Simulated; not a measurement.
# TePb (Fm-3m) under biaxial strain in the (111) plane

Aim: how do the optical modes of TePb (Fm-3m) shift and split under this strain?

Calculated with an electronic-structure code; DFT PBE, scalar-relativistic, plane waves, PAW; PAW set soft_1.

## (1) The structure

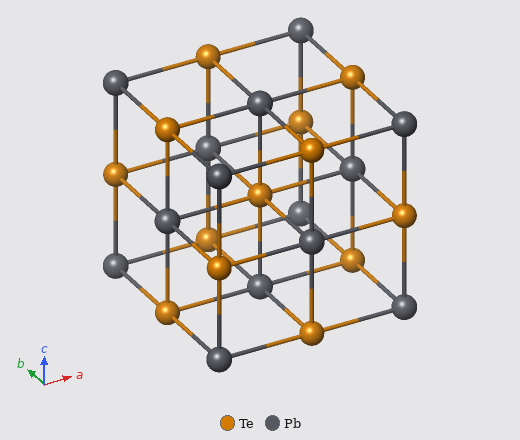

The starting structure, seen from a free direction (tellurium orange, lead dark grey). This picture shows the conventional cell, with its axes. Some periodic images of atoms are drawn too.

## (2) Bringing the structure to rest

Harmonic phonons are second derivatives at a point where the forces vanish, and they are wanted at zero stress, so atoms and cell are relaxed first.

Contents of input.yaml:

```yaml
crystal:
  lattice:
    - [0.0, 3.231, 3.231]
    - [3.231, 0.0, 3.231]
    - [3.231, 3.231, 0.0]
  atoms:
    - { symbol: Te, position: [0.5, 0.5, 0.5] }
    - { symbol: Pb, position: [0.0, 0.0, 0.0] }
kpoints:
  mp_grid: { grid: [8, 8, 8] }
hamiltonian:
  xc: pbe
  pseudopotentials: { kind: paw, paw: { folder: soft_1 } }
scf:
  occupations: { method: gaussian, width: 0.02 }
output:
  forces: true
  stress: true
  eigenvalues: true
relax:
  adjacent_minimum: "off"
  f_tol: 0.005
  max_steps: 80
  cell: { stress_tol: 0.05 }
```

On the command line:

```
> dft run input.yaml --threads 4 --pin off --max-ram 10240MiB --backend cpu --events-out ev --progress --plain --runs-dir out
```

Numbers of over 12 decimals in the logs are rounded to 6 here.

Log:

```text
Engine: dft, aarch64-unknown-linux-gnu
Pseudopotentials: kind: paw
Pseudopotential: Te, paw, valence charge 16, recommended cutoff 420 eV (normal), soft_1/Te.paw
Pseudopotential: Pb, paw, valence charge 14, recommended cutoff 420 eV (normal), soft_1/Pb.paw
Functional definition: PBE
  parameter kappa = 0.804
  parameter beta = 0.066725
  exchange = pbe_x(kappa = kappa, mu = beta*pi^2/3)
  correlation = pbe_c(beta = beta)
Crystal: 2 atoms, lattice volume = 67.459 Å³
Basis set: ecut = 420 eV, 1363 PW (Γ), exchange–correlation on 64×64×64 points (8 copies of the dense FFT grid, shifted against one another)
Bands: 19, of which v1, the nominal top of the filled ones, is band 15 counted from 1 (14 counted from 0)
Symmetry: 48 space group operations
Space group: Fm-3m (ITA 225), of the structure as read, at distance tolerance 4.1e-5 Å
k-points: 29 of 512
Non-local potential: Te, projectors of the file, l = 0: 2, l = 1: 2, l = 2: 2, l = 3: 1
Non-local potential: Pb, projectors of the file, l = 0: 2, l = 1: 2, l = 2: 2, l = 3: 1
PAW form: soft (Blöchl's): semilocal exchange-correlation on the pseudo side does not see the compensation charge
PAW one-centre angular grid: Te, 590 points (default); XC on 64 Gauss nodes
PAW one-centre angular grid: Pb, 590 points (default); XC on 64 Gauss nodes
Initial density: superposition of atomic densities (chi_scale 0.1, normalization cell, long waves kept (reshape's long-wave potential 0.00 eV rms))
Initial wavefunctions: pseudopotential atomic-orbital guess
Functional: x = pbe(κ = 0.804, μ = 0.219515), c = pbe(β = 0.066725)
SCF iter   1: F=—  HF=-18890.072273 eV  |F-HF|=—  |Δ(HF+E_count)|=         —  Δρ=2.54e-2  dr2=1.23e0  ethr=3.10e-3  ⟨swp⟩=7.8  Hψ=3180  notcnv=0
preconditioner: auto → none  [insulator: Δε(μ)=0.986 eV  Ē_g=14.256 eV  σ=0.020 eV  W_gap=1.00  n_scr=14 (ndim 8)  ℏωp=20.2 eV  f_vac=0.000  D(μ)=0.00/eV (n_scr^D=0)  ε∞_Penn≈3.0]
SCF iter   2: F=—  HF=-18889.708523 eV  |F-HF|=—  |Δ(HF+E_count)|=   3.64e-1  Δρ=8.85e-3  dr2=8.87e-2  ethr=3.10e-3  ⟨swp⟩=3.7  Hψ=1304  notcnv=0
SCF iter   3: F=—  HF=-18889.677529 eV  |F-HF|=—  |Δ(HF+E_count)|=   3.10e-2  Δρ=3.61e-3  dr2=6.64e-3  ethr=2.96e-4  ⟨swp⟩=3.2  Hψ=1369  notcnv=0
SCF iter   4: F=—  HF=-18889.678638 eV  |F-HF|=—  |Δ(HF+E_count)|=   1.11e-3  Δρ=6.49e-4  dr2=2.54e-4  ethr=2.21e-5  ⟨swp⟩=2.1  Hψ=767  notcnv=0
SCF iter   5: F=—  HF=-18889.678693 eV  |F-HF|=—  |Δ(HF+E_count)|=   5.47e-5  Δρ=9.47e-5  dr2=6.51e-6  ethr=8.47e-7  ⟨swp⟩=2.7  Hψ=943  notcnv=0
SCF iter   6: F=—  HF=-18889.678699 eV  |F-HF|=—  |Δ(HF+E_count)|=   6.06e-6  Δρ=2.27e-5  dr2=2.62e-7  ethr=2.17e-8  ⟨swp⟩=2.0  Hψ=854  notcnv=0
SCF iter   7: F=-18889.678700 eV  HF=-18889.678700 eV  |F-HF|=4.94e-9  |Δ(HF+E_count)|=   3.67e-7  Δρ=3.85e-6  dr2=7.74e-9  ethr=3.33e-10  ⟨swp⟩=7.2  Hψ=2802  notcnv=0
SCF 1 converged in 7 iterations: F = -18889.678700 eV  dr2 = 7.74e-9
  greatest PAW one-centre occupation: 0.998 electrons in one spin orbital (limit 2), on the Te atom at site 0 (counted from 0), in its partial waves of l = 2
relax step   1: F+E_penalty+E_count = -18889.67869958 eV  Δ(F+E_penalty+E_count) = +0.000e0 eV  max|allowed force component| = 1.946e-29 eV/Å  Δτ_max = 0.0000 Å  P = +2.143 GPa  Ω = 67.459 Å³  (7 SCF iters, dr2 threshold 1.00e-7 eV, accepted)
Crystal: 2 atoms, lattice volume = 71.874 Å³
Basis set: ecut = 420 eV, 1411 PW (Γ), exchange–correlation on 64×64×64 points (8 copies of the dense FFT grid, shifted against one another)
Initial density: handed on by an earlier stage of this run
Initial wavefunctions: those handed on with the density
iter 1 solved again at ethr=3.44e-6 eV; its pass at ethr=3.10e-3 eV (dr2=1.03e-3 eV) is discarded
SCF iter   1: F=—  HF=-18889.698263 eV  |F-HF|=—  |Δ(HF+E_count)|=         —  Δρ=9.43e-4  dr2=8.59e-4  ethr=3.44e-6  ⟨swp⟩=3.0  Hψ=4453  notcnv=0
preconditioner: auto → none  [insulator: Δε(μ)=0.863 eV  Ē_g=14.543 eV  σ=0.020 eV  W_gap=1.00  n_scr=14 (ndim 8)  ℏωp=19.6 eV  f_vac=0.027  D(μ)=0.00/eV (n_scr^D=0)  ε∞_Penn≈2.8]
SCF iter   2: F=—  HF=-18889.698356 eV  |F-HF|=—  |Δ(HF+E_count)|=   9.23e-5  Δρ=4.47e-4  dr2=1.91e-4  ethr=2.86e-6  ⟨swp⟩=1.4  Hψ=564  notcnv=0
SCF iter   3: F=—  HF=-18889.698455 eV  |F-HF|=—  |Δ(HF+E_count)|=   9.97e-5  Δρ=1.71e-4  dr2=4.59e-5  ethr=6.38e-7  ⟨swp⟩=3.0  Hψ=935  notcnv=0
SCF iter   4: F=—  HF=-18889.698444 eV  |F-HF|=—  |Δ(HF+E_count)|=   1.15e-5  Δρ=3.93e-5  dr2=1.08e-6  ethr=1.53e-7  ⟨swp⟩=2.6  Hψ=879  notcnv=0
SCF iter   5: F=-18889.698444 eV  HF=-18889.698444 eV  |F-HF|=2.89e-8  |Δ(HF+E_count)|=   4.15e-7  Δρ=8.70e-6  dr2=3.31e-8  ethr=6.67e-10  ⟨swp⟩=7.8  Hψ=2733  notcnv=0
SCF 2 converged in 5 iterations: F = -18889.698444 eV  dr2 = 3.31e-8
relax step   2: F+E_penalty+E_count = -18889.69844427 eV  Δ(F+E_penalty+E_count) = -1.974e-2 eV  max|allowed force component| = 1.348e-29 eV/Å  Δτ_max = 0.0000 Å  P = -0.510 GPa  Ω = 71.874 Å³  energy of the carried Pulay correction = -6.504e-4 eV  (5 SCF iters, dr2 threshold 2.00e-7 eV, accepted)
Crystal: 2 atoms, lattice volume = 70.982 Å³
iter 1 solved again at ethr=2.39e-7 eV; its pass at ethr=3.10e-3 eV (dr2=7.18e-5 eV) is discarded
SCF iter   1: F=—  HF=-18889.700124 eV  |F-HF|=—  |Δ(HF+E_count)|=         —  Δρ=1.79e-4  dr2=3.02e-5  ethr=2.39e-7  ⟨swp⟩=3.0  Hψ=3894  notcnv=0
preconditioner: auto → none  [insulator: Δε(μ)=0.836 eV  Ē_g=14.582 eV  σ=0.020 eV  W_gap=1.00  n_scr=14 (ndim 8)  ℏωp=19.7 eV  f_vac=0.019  D(μ)=0.00/eV (n_scr^D=0)  ε∞_Penn≈2.8]
SCF iter   2: F=—  HF=-18889.700128 eV  |F-HF|=—  |Δ(HF+E_count)|=   3.61e-6  Δρ=8.44e-5  dr2=6.54e-6  ethr=1.01e-7  ⟨swp⟩=1.1  Hψ=553  notcnv=0
SCF iter   3: F=—  HF=-18889.700130 eV  |F-HF|=—  |Δ(HF+E_count)|=   2.60e-6  Δρ=2.94e-5  dr2=1.23e-6  ethr=2.18e-8  ⟨swp⟩=2.9  Hψ=964  notcnv=0
SCF iter   4: F=-18889.700130 eV  HF=-18889.700130 eV  |F-HF|=2.37e-9  |Δ(HF+E_count)|=   3.11e-7  Δρ=8.05e-6  dr2=4.60e-8  ethr=6.67e-10  ⟨swp⟩=4.0  Hψ=2798  notcnv=0
SCF 3 converged in 4 iterations: F = -18889.700130 eV  dr2 = 4.60e-8
relax step   3: F+E_penalty+E_count = -18889.70013015 eV  Δ(F+E_penalty+E_count) = -1.686e-3 eV  max|allowed force component| = 1.127e-29 eV/Å  Δτ_max = 0.0000 Å  P = -0.045 GPa  Ω = 70.982 Å³  energy of the carried Pulay correction = -5.244e-4 eV  (4 SCF iters, dr2 threshold 2.00e-7 eV, accepted)
Initial wavefunctions: pseudopotential atomic-orbital guess (no wavefunctions were taken with the density)
iter 1 solved again at ethr=2.93e-7 eV; its pass at ethr=3.10e-3 eV (dr2=8.80e-5 eV) is discarded
SCF iter   1: F=—  HF=-18889.700552 eV  |F-HF|=—  |Δ(HF+E_count)|=         —  Δρ=9.92e-5  dr2=6.61e-7  ethr=2.93e-7  ⟨swp⟩=3.3  Hψ=4758  notcnv=0
preconditioner: auto → none  [insulator: Δε(μ)=0.837 eV  Ē_g=14.581 eV  σ=0.020 eV  W_gap=1.00  n_scr=14 (ndim 8)  ℏωp=19.7 eV  f_vac=0.019  D(μ)=0.00/eV (n_scr^D=0)  ε∞_Penn≈2.8]
SCF iter   2: F=—  HF=-18889.700620 eV  |F-HF|=—  |Δ(HF+E_count)|=   6.75e-5  Δρ=4.80e-5  dr2=1.16e-7  ethr=2.20e-9  ⟨swp⟩=2.0  Hψ=986  notcnv=0
SCF iter   3: F=—  HF=-18889.700640 eV  |F-HF|=—  |Δ(HF+E_count)|=   1.97e-5  Δρ=1.26e-5  dr2=1.12e-8  ethr=3.85e-10  ⟨swp⟩=3.0  Hψ=986  notcnv=0
SCF iter   4: F=—  HF=-18889.700641 eV  |F-HF|=—  |Δ(HF+E_count)|=   1.40e-6  Δρ=1.81e-6  dr2=2.28e-9  ethr=3.75e-11  ⟨swp⟩=2.0  Hψ=841  notcnv=0
SCF iter   5: F=—  HF=-18889.700641 eV  |F-HF|=—  |Δ(HF+E_count)|=   1.35e-8  Δρ=5.41e-7  dr2=5.76e-11  ethr=7.61e-12  ⟨swp⟩=2.4  Hψ=831  notcnv=0
SCF iter   6: F=-18889.700641 eV  HF=-18889.700641 eV  |F-HF|=3.64e-12  |Δ(HF+E_count)|=  9.86e-10  Δρ=4.11e-8  dr2=5.25e-13  ethr=1.00e-12  ⟨swp⟩=7.0  Hψ=2845  notcnv=0
SCF 4 converged in 6 iterations: F = -18889.700641 eV  dr2 = 5.25e-13
relax step   4: F+E_penalty+E_count = -18889.70064095 eV  Δ(F+E_penalty+E_count) = -5.108e-4 eV  max|allowed force component| = 1.814e-29 eV/Å  Δτ_max = 0.0000 Å  P = -0.047 GPa  Ω = 70.982 Å³  stress off target by 4.75e-2 GPa  SCF on the basis re-selected at this cell (its energy is not comparable with the rows above)  (6 SCF iters)
basis re-selected at this cell: Δ(F+E_penalty+E_count) = -5.108e-4 eV, ΔP = -0.003 GPa vs the last step (what re-selecting the basis moved, of the pressure what is left beyond the Pulay correction that the steps carried, after the strain that the cell walked since its last selection, with what the two solves' SCF thresholds leave and, on support functions, any second-order correction that the steps lacked; it is no m [...]
SCF converged after 6 iterations
Free energy (F): -18889.700641 eV
Harris-Foulkes:  -18889.700641 eV  (|F-HF|=3.64e-12)
Internal energy: -18889.700641 eV  (E = F + TS)
E sigma→0 (E₀):  -18889.700641 eV
Fermi energy:    8.396567 eV
--- Per-component energies (eV) ---
  E_band       = -333.077928
  E_kinetic    = 463.139445
  E_local      = -2791.544664  (includes V_loc(G=0)·N_el)
  E_nonlocal   = 371.318901
  E_hartree    = 1263.719569
  E_xc         = -328.126220
  E_vxc        = -239.505807  (∫ρ·V_xc dr)
  E_paw        = -15063.288587  (= ΣΔE_a)
  E_vpaw       = -663.925004  (= ΣTr[D̂ρ^β])
  E_aug_tail   = 0.000081  (compensation charges beyond the density's cutoff)
  E_ewald      = -2804.919165
  E_smearing   = -0.000000  (= −TS)
  E_closure    = 0.000000  (closes the sum)
  Σ components = -18889.700641   (vs F -18889.700641, Δ=0.00e0)
--- Forces (eV/Å), atoms counted from 1 ---
  atom   1  Te     0.00000000    -0.00000000     0.00000000
  atom   2  Pb    -0.00000000     0.00000000     0.00000000
  max |Σ_I F_I| component: 3.52e-29 eV/Å
--- Stress (GPa, compression-positive) ---
       -0.047467      -0.000000      -0.000000
       -0.000000      -0.047467      -0.000000
       -0.000000      -0.000000      -0.047467
  P = ⅓ Tr σ = -0.0475 GPa (-0.475 kbar)
--- Band table (eV; the first three rows and the last of 29) ---
  k-point 0: bands = [... 11 lower, 2.2627, 6.8285, 6.8285, 6.8285, 12.0068, 12.0068, 12.0068, 13.9188]
  k-point 1: bands = [... 11 lower, 1.8967, 6.8659, 6.8659, 7.0196, 11.2707, 11.4583, 11.4583, 13.7636]
  k-point 2: bands = [... 11 lower, 1.0468, 6.9813, 6.9813, 7.3954, 10.1362, 10.4927, 10.4927, 14.0471]
  k-point 28: bands = [... 11 lower, 0.1778, 4.5523, 4.5523, 7.7046, 9.7113, 13.1888, 13.1888, 14.7381]
--- Relaxed structure (3 steps of the walk, 3 accepted, 1 SCFs on fresh bases) ---
  F+E_penalty+E_count = -18889.70064095 eV   max|allowed force component| = 1.814e-29 eV/Å   (the final SCF, on the basis selected at the relaxed cell)
  cell:  # Å, volume = 70.9820 Å³
    - [0, 3.286291, 3.286291]
    - [3.286291, 0, 3.286291]
    - [3.286291, 3.286291, 0]
  atoms:
    - { symbol: Te, position: [0.5, 0.5, 0.5] }
    - { symbol: Pb, position: [0, 0, 0] }
```

It took 2.5 s on 4 threads of Arm Neoverse V2, shared host; peak memory 0.36 GiB.

Step by step:

| step | energy less that of the first step (eV) | largest force component (eV/Å) | pressure (GPa) | volume (Å³) |
| --- | --- | --- | --- | --- |
| 1 | 0.0000 | 0.0000 | 2.14 | 67.46 |
| 2 | -0.0197 | 0.0000 | -0.51 | 71.87 |
| 3 | -0.0214 | 0.0000 | -0.04 | 70.98 |
| 4* | -0.0219 | 0.0000 | -0.05 | 70.98 |

Relaxation steps marked * repeat the geometry before them on a plane-wave basis chosen anew for their cell, so energy and pressure can jump there.

The run keeps the 48 symmetry operations that it works with, so distortions that break them were not tested.

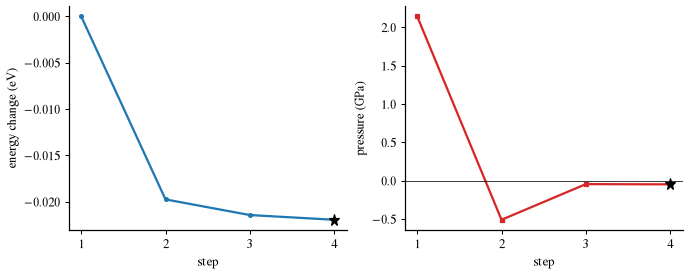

Energy and pressure along the relaxation. Stars mark steps on a basis chosen anew.

| conventional cell, symmetrised | before | after | change |
| --- | --- | --- | --- |
| a (Å) | 6.462 | 6.573 | +1.7 % |
| b (Å) | 6.462 | 6.573 | +1.7 % |
| c (Å) | 6.462 | 6.573 | +1.7 % |
| volume (Å³/atom) | 33.73 | 35.49 | +5.2 % |

The relaxed structure:

```
Te Pb
1.0
     0.00000    3.28629    3.28629
     3.28629    0.00000    3.28629
     3.28629    3.28629    0.00000
Te Pb
1 1
Direct
  0.50000 0.50000 0.50000
  0.00000 0.00000 0.00000
```

Numbers from this step:

- pressure: -0.04747 GPa
- gap on the k-mesh: 0.8368 eV
- volume per atom: 35.49 Å³

In this step the volume went from 33.73 to 35.49 Å³/atom.

## (3) Tight relaxation

A first tight relaxation and response on 8×8×8 k points, not shown, drew a warning on the mesh, so the tight relaxation is repeated on 16×16×16 points.

input.yaml, the sections that differ from step 2:

```yaml
crystal:
  lattice:
    - [0.0, 3.2847099401, 3.2847099401]
    - [3.2847099401, 0.0, 3.2847099401]
    - [3.2847099401, 3.2847099401, 0.0]
  atoms:
    - { symbol: Te, position: [0.5, 0.5, 0.5] }
    - { symbol: Pb, position: [0.0, 0.0, 0.0] }
kpoints:
  mp_grid: { grid: [16, 16, 16] }
scf:
  occupations: { method: fixed }
relax:
  adjacent_minimum: "off"
  f_tol: 0.001
  max_steps: 60
  cell: { stress_tol: 0.01 }
# hamiltonian, output: as in step 2
```

Log:

```text
[...]
Crystal: 2 atoms, lattice volume = 70.880 Å³
Basis set: ecut = 420 eV, 1411 PW (Γ), exchange–correlation on 64×64×64 points (8 copies of the dense FFT grid, shifted against one another)
Bands: 19, of which v1, the nominal top of the filled ones, is band 15 counted from 1 (14 counted from 0)
Symmetry: 48 space group operations
[...]
k-points: 145 of 4096
[...]
k-point 144: bands = [... 11 lower, 0.1956, 4.5647, 4.5647, 7.7243, 9.7323, 13.2122, 13.2122, 14.7627]
--- Relaxed structure (1 steps of the walk, 1 accepted, 1 SCFs on fresh bases) ---
[...]
cell:  # Å, volume = 70.8796 Å³
    - [0.0, 3.2847099401, 3.2847099401]
    - [3.2847099401, 0.0, 3.2847099401]
    - [3.2847099401, 3.2847099401, 0.0]
  atoms:
    - { symbol: Te, position: [0.500000, 0.500000, 0.500000] }
    - { symbol: Pb, position: [0.0, 0.0, 0.0] }
[key lines of the parts left out:]
SCF converged after 6 iterations
Free energy (F): -18889.700690 eV
Fermi energy:    8.000306 eV
P = ⅓ Tr σ = 0.0045 GPa (0.045 kbar)
```

Elapsed: 6 s, on 4 threads; peak memory 0.48 GiB; 23 s of CPU time.

Little changed from the start: no atom moved by 0.005 Å and no cell edge by 0.1 %.

Numbers from this step:

```
pressure          : 0.004472 GPa
gap on the k-mesh : 0.8344 eV
volume per atom   : 35.44 Å³
```

The forces vanish by symmetry and the pressure is 0.004 GPa, within the tolerances set. The cell now holds 35.44 Å³/atom.

(Continued in part 2 of 3.)

[Logs are printed without paths, hosts, clocks, repeated set-up lines and the standing remarks that a program may print on its own settings, such as how far it seeks lower states.]

[Hosts, paths, dates, database ids (printed as entryN), source tags and the programs' standing remarks are cut or masked in the printed files.]
